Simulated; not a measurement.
# PtAs₂: ε₂ with and without spin–orbit coupling

Sperrylite (PtAs₂), space group Pa3̄ (No. 205); a = 5.966 Å. Both runs use PBE on 4 × 4 × 4 k-points, from independent transitions between the bands; one adds spin–orbit coupling. The plot shows ε₂.

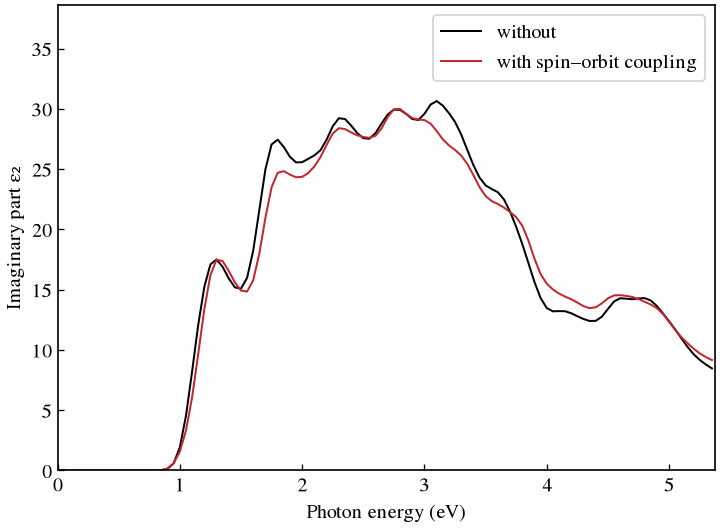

```
                     run  smallest vertical gap (eV)     ε∞
                 without                        1.05  26.12
with spin–orbit coupling                        0.98  25.39
```

The coupling changes the smallest vertical gap by −0.07 eV. In the range drawn the two curves lie at most 13 % of the tallest peak apart. Small bumps can be left over from the k-mesh. Local fields are left out. The smallest gap of all, 0.52 eV on the mesh, is indirect; the weak absorption that sets in there needs phonons and is missing here. PBE as a rule gives too small a gap.

Unless a measurement is named, the values are calculated.

Run times and hardware (SCF and optical response, As2Pt, 12 atoms, k-mesh 4×4×4, cutoff 420 eV, dense mesh 4×4×4), all on 8 threads of Arm Neoverse V1, shared host:

| level | wall time |
| --- | --- |
| PBE | 85 s |
| PBE, spin-orbit | 20 min |
